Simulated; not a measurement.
# CdWO₄: Seebeck coefficient against doping

CdWO₄ (space group P2/c, No. 13); a = 5.040 Å, b = 5.870 Å, c = 5.084 Å and β = 91.5°. Bands from the unnamed code (PBEsol, 8 × 6 × 8 k-points) were interpolated to a fine mesh. The Boltzmann equation is solved for rigid bands with a constant relaxation time τ. The run uses the measured cell.

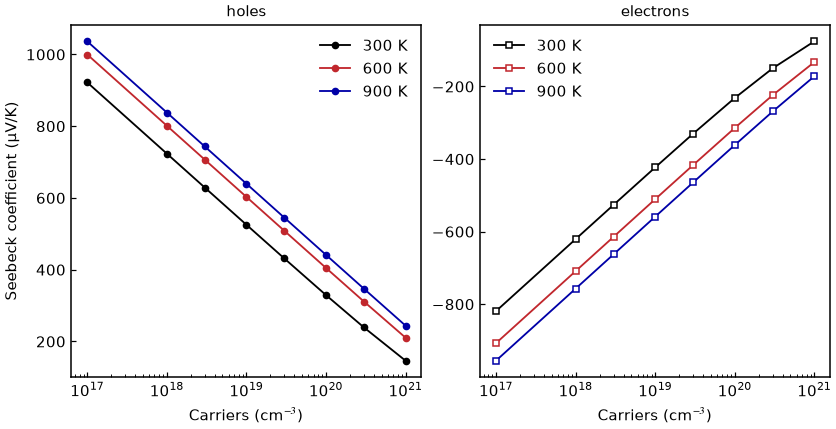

At 300 K and 10²⁰ carriers per cm³, S is 329 µV/K for holes and −232 µV/K for electrons. The density-of-states masses at 300 K, all valleys counted, are 5.1 m_e for holes and 2.7 m_e for electrons; the heavier side has the larger |S|. Between 10¹⁸ and 10¹⁹ cm⁻³ |S| of holes falls by 198 µV/K, close to (k_B/e) ln 10 = 198 µV/K, the step per tenfold doping when carriers are few enough for Boltzmann statistics. Heating from 300 to 900 K raises |S| at every doping shown. The bands have no spin–orbit coupling, which in a crystal with W shifts and splits the band edges somewhat.

Values given without a source come from calculations.

Wall times in the study that this comes from, which may hold more runs than are used here (unnamed code, PBEsol, CdWO4, 12 atoms, k-mesh 6×4×6, cutoff 420 eV), all on 4 threads of Intel Xeon at 2.50GHz (Skylake/Cascade Lake), shared host:

| run | dense mesh | runs | wall time |
| --- | --- | --- | --- |
| SCF | – | 1 | 26 s |
| SCF, dense-mesh levels and bands, from a saved state | 8×6×8 | 1 | 57 s |
| SCF and states at listed k-points, from a saved state | – | 3 | 26 to 50 s each |

Each time is that of one step. Some steps read the files of earlier runs, which need not all be listed here.
